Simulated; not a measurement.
# Single-point calculation, with input and output: CuSn15O32 (part 1 of 4)

CuSn15O32 (defect cell, 48 atoms in the cell), computed with DFT PBE, scalar-relativistic, plane waves, PAW, spin-polarised.

The structure derives from an entry of the Crystallography Open Database.

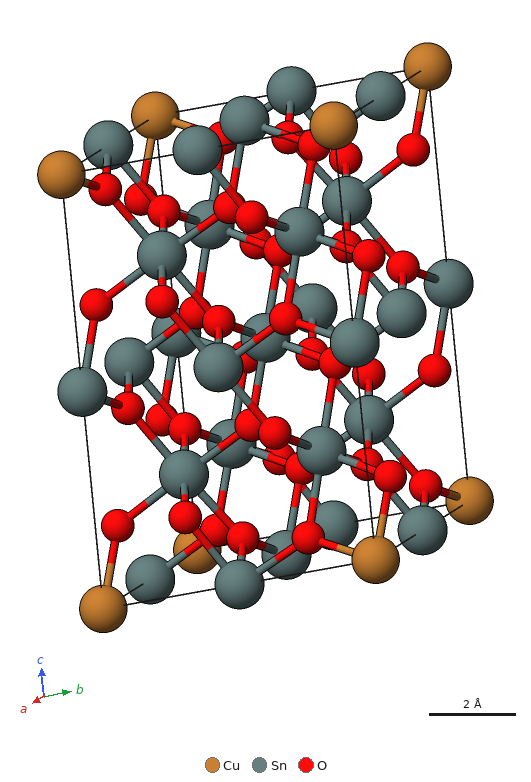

Fig. 1: The structure (ball-and-stick view of the cell of the calculation, seen slightly off an axis). An atom can appear more than once, as a periodic image.

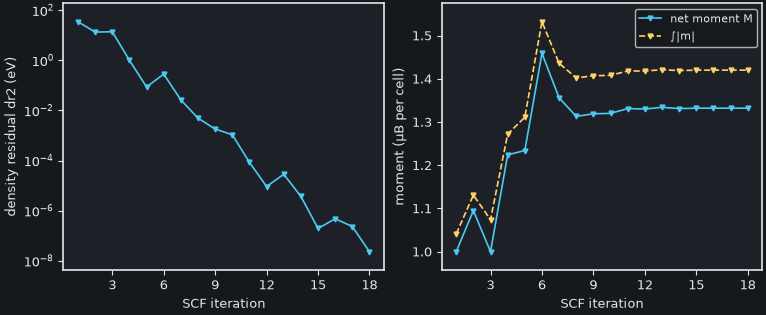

Fig. 2: Convergence of the self-consistent field: density residual dr2 and magnetic moment against the SCF iteration. The residual falls unevenly and jumps up by a factor of two or more 3 times on the way down. The net moment goes from 1.0 to 1.3 μB per cell.

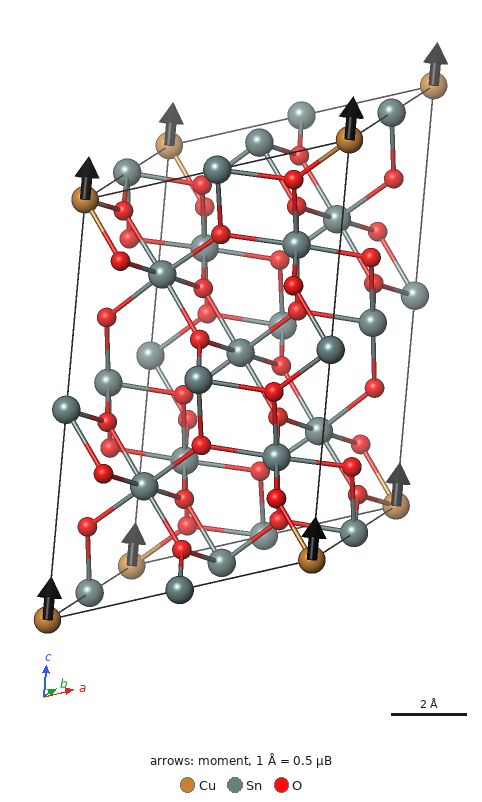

Fig. 3: Magnetic moments of the sites as black arrows (ball-and-stick view of the cell of the calculation, seen slightly off an axis); small moments hardly show. The run is collinear, so the axis drawn is arbitrary. Site moments: Cu1 (0.59 μB); O17, O27, O32, O37, O47, O48 (0.09 μB). They are counted near the atoms and needn't add up to the moment of the cell. Atoms are counted from 1 in the order of the input.

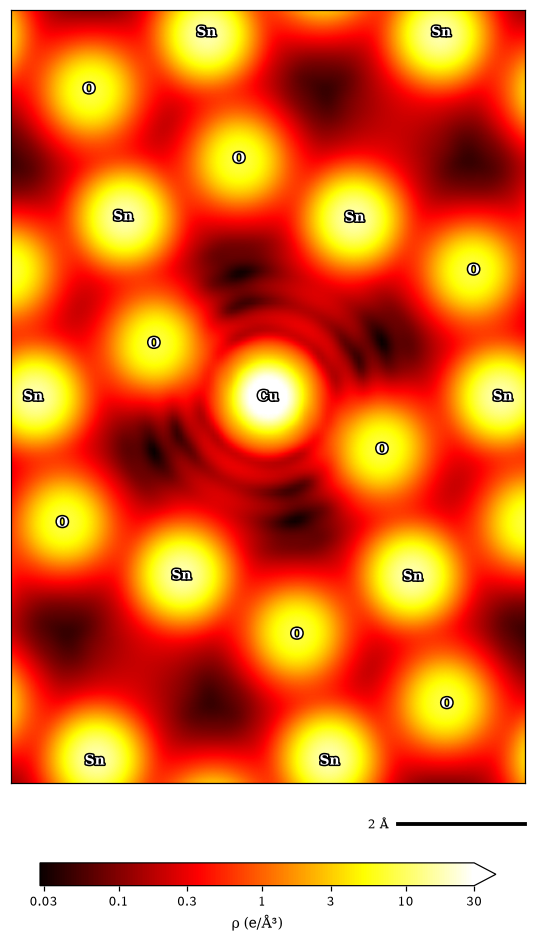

Fig. 4: Valence electron density on the (011) plane of the calculation cell. Cu–O (1.99 Å): the density is about 0.51 e/Å³ at the midpoint. Sn–O (2.05 Å): ρ is about 0.67 e/Å³ halfway. Sn–O (2.06 Å): the density is about 0.66 e/Å³ at the midpoint. Away from the nuclei the density in this plane falls to 0.03 e/Å³ at its lowest. The fields are those of the smooth PAW valence density.

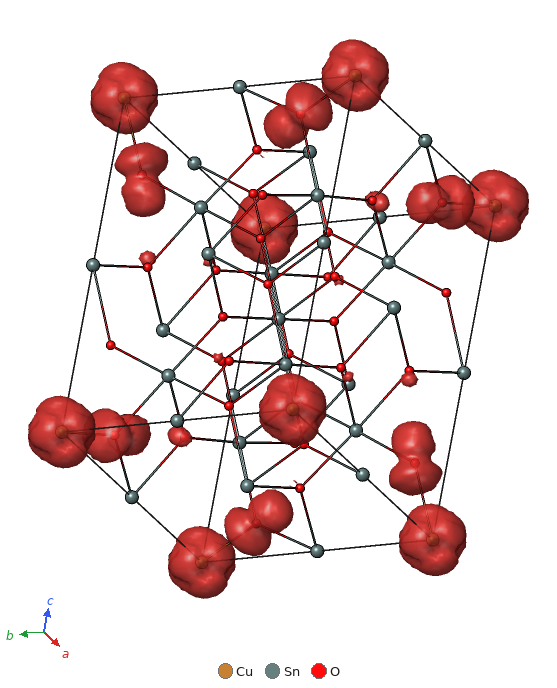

Fig. 5: Isosurfaces of the spin density at +0.015 (red) and −0.015 e/Å³ (blue), seen at an oblique angle. Sticks mark near contacts. The outline is the calculation cell. The largest spin moments sit on Cu: +0.6 μB in one cell of 48 atoms: a single local moment. The cell of the calculation (48 atoms) carries 1.3 μB net.

These pictures come from the run below.

### The input
```yaml
crystal:
  lattice:
    - [-4.738, -4.738, 3.1865]
    - [-4.738, 4.738, 3.1865]
    - [-9.476, 0.0, -6.373]
  atoms:
    - { symbol: Cu, position: [-0.0002202211, 0.0001715414, 0.0001099875], spin: 0.59 }
    - { symbol: Sn, position: [0.2480394367, 0.2473730196, 0.7549978138] }
    - { symbol: Sn, position: [0.4998923109, 0.5001307871, 8.4413e-05] }
    - { symbol: Sn, position: [0.4998838494, 0.5000793956, 0.5000120589] }
    - { symbol: Sn, position: [0.7518320891, 0.7530036099, 0.2450833327] }
    - { symbol: Sn, position: [0.7495078185, 0.7494533227, 0.7500615236] }
    - { symbol: Sn, position: [-0.0001936636, 0.00021966, 0.5000448028] }
    - { symbol: Sn, position: [0.2502662749, 0.2506352881, 0.2499844049] }
    - { symbol: Sn, position: [0.7563455913, 0.2471425046, 0.7529317113] }
    - { symbol: Sn, position: [-0.0001652756, 0.5001200388, 0.5000454919] }
    - { symbol: Sn, position: [0.2476843428, 0.7512227488, 0.7523684844] }
    - { symbol: Sn, position: [0.2435011331, 0.7530660435, 0.2471802463] }
    - { symbol: Sn, position: [0.4998621373, 7.91199e-05, 8.40183e-05] }
    - { symbol: Sn, position: [0.4997668834, 6.44125e-05, 0.5000684278] }
    - { symbol: Sn, position: [0.7520301721, 0.249067516, 0.2477468988] }
    - { symbol: Sn, position: [-4.04829e-05, 0.5001899587, 3.96641e-05] }
    - { symbol: O, position: [0.7758764138, 0.0734384117, 0.9275316346], spin: 0.09 }
    - { symbol: O, position: [0.0233076868, 0.3281492521, 0.674038037] }
    - { symbol: O, position: [0.2721305384, 0.5695326995, 0.9226301132] }
    - { symbol: O, position: [0.2696008375, 0.5802343923, 0.4224948322] }
    - { symbol: O, position: [0.5160653804, 0.8280945448, 0.173799889] }
    - { symbol: O, position: [0.5180996194, 0.8298723972, 0.6755351544] }
    - { symbol: O, position: [0.7713227342, 0.0770848119, 0.4226274788] }
    - { symbol: O, position: [0.0193658201, 0.3347116846, 0.1755873837] }
    - { symbol: O, position: [0.6724989657, 0.479211427, 0.8263525421] }
    - { symbol: O, position: [0.9199703044, 0.7305382774, 0.5752559149] }
    - { symbol: O, position: [0.1643715259, 0.978159655, 0.8332519633], spin: 0.09 }
    - { symbol: O, position: [0.1715347908, 0.9807049286, 0.3257086412] }
    - { symbol: O, position: [0.4242575257, 0.2294561298, 0.0768295303] }
    - { symbol: O, position: [0.4208498714, 0.2287687761, 0.5777120723] }
    - { symbol: O, position: [0.6728233186, 0.4801479221, 0.3248912938] }
    - { symbol: O, position: [0.9278173235, 0.7391718241, 0.0704665811], spin: 0.09 }
    - { symbol: O, position: [0.4837110356, 0.1719326719, 0.8263284764] }
    - { symbol: O, position: [0.7301069065, 0.4199306077, 0.5775338263] }
    - { symbol: O, position: [0.9804914787, 0.6651743979, 0.8243623939] }
    - { symbol: O, position: [0.9764354607, 0.6722111436, 0.3260336415] }
    - { symbol: O, position: [0.2236760802, 0.9272886211, 0.0727016682], spin: 0.09 }
    - { symbol: O, position: [0.228280512, 0.9231471832, 0.5774596165] }
    - { symbol: O, position: [0.4813814855, 0.1709874524, 0.3248030698] }
    - { symbol: O, position: [0.727765113, 0.4306049604, 0.0774550889] }
    - { symbol: O, position: [0.8282835286, 0.0194867011, 0.6744743012] }
    - { symbol: O, position: [0.0794056049, 0.2698960656, 0.4246979157] }
    - { symbol: O, position: [0.3270892975, 0.5201584001, 0.6751324359] }
    - { symbol: O, position: [0.3267863357, 0.5211744076, 0.1735875472] }
    - { symbol: O, position: [0.5758084141, 0.7706754149, 0.9233889699] }
    - { symbol: O, position: [0.5787349876, 0.7715577282, 0.422414235] }
    - { symbol: O, position: [0.8350259263, 0.0221111504, 0.1667788512], spin: 0.09 }
    - { symbol: O, position: [0.0717813039, 0.2612845245, 0.9294768404], spin: 0.09 }
magnetization:
  spin_polarized: true
basis:
  ecutwfc: 420
  fft_grid_basis: typed
kpoints:
  mp_grid: { grid: [2, 2, 1] }
hamiltonian:
  xc: pbe
  pseudopotentials: { kind: paw }
scf:
  occupations: { method: gaussian, width: 0.05 }
output:
  forces: true
  stress: false
  eigenvalues: true
  bader: true
  write_density: true
  volumetric_format: npy
  populations: true
```

Command:
```bash
dft run input.yaml --threads 4 --pin off --max-ram 10240MiB --backend cpu --events-out ev --progress --plain --runs-dir out
```

### Output
```
Engine: dft, aarch64-unknown-linux-gnu
Pseudopotentials: kind: paw
Pseudopotential: Cu, paw, valence charge 19, recommended cutoff 420 eV (normal), Cu.paw
Pseudopotential: Sn, paw, valence charge 14, recommended cutoff 420 eV (normal), Sn.paw
Pseudopotential: O, paw, valence charge 6, recommended cutoff 420 eV (normal), O.paw
Functional definition: PBE
  parameter kappa = 0.804
  parameter beta = 0.06672455060314922
  exchange = pbe_x(kappa = kappa, mu = beta*pi^2/3)
  correlation = pbe_c(beta = beta)
Crystal: 48 atoms, lattice volume = 572.261 Å³
Basis set: ecut = 420 eV, 11203 PW (Γ), exchange–correlation on 100×100×160 points (8 copies of the dense FFT grid, shifted against one another)
Bands: 260, of which v1, the nominal top of the filled ones, is band 211 counted from 1 (210 counted from 0)
Symmetry: 1 space group operations
Space group: P1 (ITA 1), of the structure as read, at distance tolerance 8.3e-5 Å
Magnetic group: BNS 1.1 (UNI 1), of the structure as read, at distance tolerance 8.3e-5 Å
k-points: 4
Non-local potential: Cu, projectors of the file, l = 0: 3, l = 1: 2, l = 2: 3, l = 3: 1
Non-local potential: Sn, projectors of the file, l = 0: 2, l = 1: 2, l = 2: 2, l = 3: 2
Non-local potential: O, projectors of the file, l = 0: 2, l = 1: 2, l = 2: 1
PAW form: soft (Blöchl's): semilocal exchange-correlation on the pseudo side does not see the compensation charge
PAW one-centre angular grid: Cu, 590 points (default); XC on 64 Gauss nodes
PAW one-centre angular grid: Sn, 590 points (default); XC on 64 Gauss nodes
PAW one-centre angular grid: O, 110 points (default); XC on 64 Gauss nodes
Initial density: superposition of atomic densities (chi_scale 0.1, normalization cell, long waves kept (reshape's long-wave potential 0.05 eV rms))
Starting moments: Σ|m| = 1.13 μB on 7 of 48 sites
Initial wavefunctions: pseudopotential atomic-orbital guess
Functional: x = pbe(κ = 0.804, μ = 0.2195149727645171), c = pbe(β = 0.06672455060314922)
```

Cost: the run behind this (48 atoms in its input) took 2.7 min of wall time on 4 threads of Arm Neoverse V1, with a peak memory of 3.1 GiB. The host was shared, and the program was a development build.
